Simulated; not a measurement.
Single-point calculation of C₂H₁₁AlSi

The run: single-point calculation of C₂H₁₁AlSi. Method and program: RKS PBE0-D4/def2-TZVPP.

The geometry is the reactant side of a reaction. The reaction was set up to form Al1–Si7 and C2–H6 and to break Al1–C2 and H6–Si7 (atoms counted from 1 in the order of the input); sticks are drawn by distance alone. The geometry comes from this level: PBE0-D4/def2-TZVP.

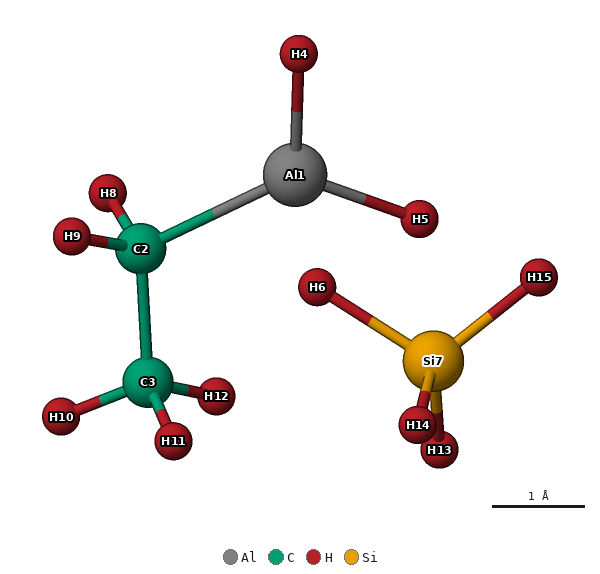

Figure 1. The structure as given in the input (ball-and-stick view, seen at a tilt; atoms are numbered from 1 in the order of the input). Sticks mark near contacts. Bond lengths as drawn: Al–C 1.97 Å, Al–H 1.59 to 1.60 Å, C–C 1.53 Å, C–H 1.09 to 1.10 Å and H–Si 1.48 to 1.52 Å.

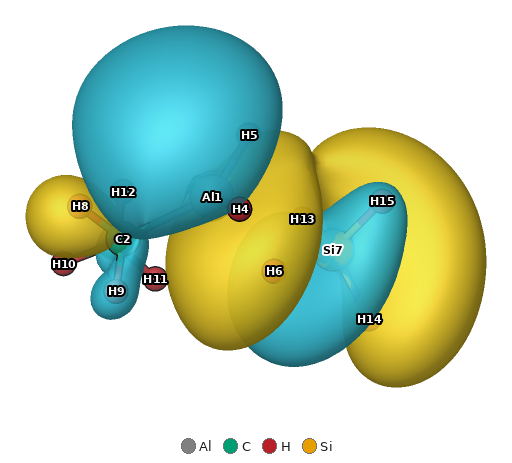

Figure 2. One frontier orbital at ±0.04 Å⁻³ᐟ² (yellow and cyan are the two phases), seen from the side. The LUMO, at −0.57 eV. It lies mainly on Al1 (40 %) and Si7 (25 %).

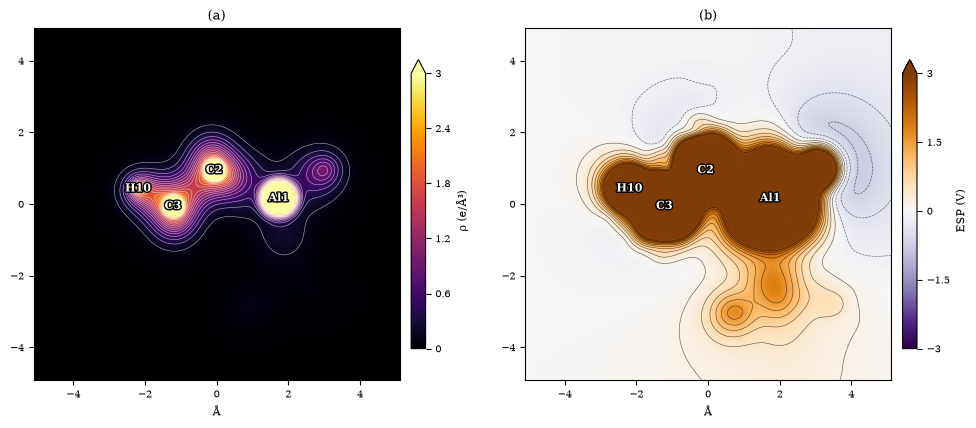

Figure 3. (a) electron density; (b) electrostatic potential on the plane of atoms C2, C3 and H10. C–Al (1.97 Å): ρ is about 0.71 e/Å³ halfway.

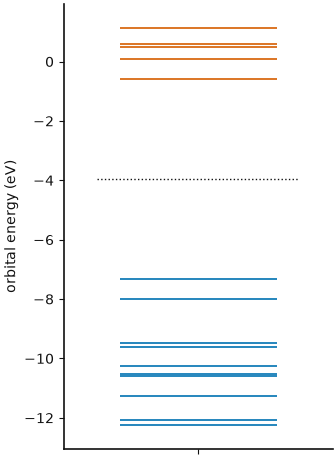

Figure 4. Orbital energies near the frontier; the dotted line parts filled from empty levels, and levels within 0.02 eV of each other stand side by side. Highest filled −7.31 eV, lowest empty −0.57 eV, 6.74 eV apart.

The input that produced these results follows, with the program's output.

The input
```yaml
crystal:
  periodic: [false, false, false]
  atoms:
    - {symbol: Al, position_ang: [-0.722090, 0.965677, 0.807486]}
    - {symbol: C, position_ang: [-0.054530, -0.714623, 1.578260]}
    - {symbol: C, position_ang: [0.042967, -1.892332, 0.610225]}
    - {symbol: H, position_ang: [-0.471427, 2.373258, 1.509335]}
    - {symbol: H, position_ang: [-1.808950, 0.898346, -0.367803]}
    - {symbol: H, position_ang: [0.783925, 1.158455, -0.485345]}
    - {symbol: Si, position_ang: [0.488137, 1.297106, -1.965313]}
    - {symbol: H, position_ang: [-0.735390, -0.969615, 2.403071]}
    - {symbol: H, position_ang: [0.912495, -0.532638, 2.061404]}
    - {symbol: H, position_ang: [0.346591, -2.818138, 1.109022]}
    - {symbol: H, position_ang: [0.775244, -1.704342, -0.181099]}
    - {symbol: H, position_ang: [-0.912319, -2.088694, 0.115452]}
    - {symbol: H, position_ang: [-0.115605, 0.043568, -2.460212]}
    - {symbol: H, position_ang: [1.836008, 1.500644, -2.554334]}
    - {symbol: H, position_ang: [-0.364958, 2.483228, -2.180147]}
basis:
  gaussian: {orbitals: def2-TZVPP}
hamiltonian: {xc: pbe0, dispersion: d4}
output: {orbitals: {seedname: orbitals}}
```

Launch command:
```bash
dft run in.yaml --threads 8 --pin off --events-out ev --progress --plain --max-ram 19148MiB
```

The program's output
```
Functional definition: PBE0
  name "PBE0"
  cite "Adamo & Barone, J. Chem. Phys. 110, 6158 (1999) doi:10.1063/1.478522"
  cite "Perdew, Burke & Ernzerhof, Phys. Rev. Lett. 77, 3865 (1996) doi:10.1103/PhysRevLett.77.3865"
  parent pbe
  parameter a = 0.25
  parameter kappa = 0.804
  parameter beta = 0.06672455060314922
  exchange = (1 - a)*pbe_x(kappa = kappa, mu = beta*pi^2/3) + a*exact_x
  correlation = pbe_c(beta = beta)
1600 factors; their error is unknown
mean field evaluation 1: about -16710.7801 eV, gradient 5.9e1 eV
mean field evaluation 2: about -16704.0001 eV, gradient 7.4e1 eV
mean field evaluation 4: about -16719.0035 eV, gradient 2.2e0 eV
mean field evaluation 8: about -16719.0111 eV, gradient 2.3e-2 eV
mean field evaluation 16: about -16719.0258 eV, gradient 1.6e-5 eV
mean field -16719.02578808 eV, -614.4128651491 hartree, gradient 1.6e-5 eV, S^2 0.000000; 0 other end points of the search recorded, 0 dependent functions left out
reference -16719.02583151 eV, -614.4128667452 hartree; 25, 25 occupied and 275, 275 virtual orbitals, 1600 factors
Total energy: -16719.27387835 eV, -614.4219822986 hartree
```

Summary

| quantity | value |
| --- | --- |
| outcome | converged |
| total energy | −16719.2739 eV |
| mean-field energy | −16719.0258 eV |
| dispersion energy | −0.2480 eV |
| SCF solution under orbital rotations | stable |
| HOMO | −7.31 eV |
| LUMO | −0.57 eV |
| hardware | 8 threads of Arm Neoverse V1, 23 GiB of memory available, shared host |
| wall time | 2.4 s (CPU time 17 s) |
| peak memory | 0.83 GiB |
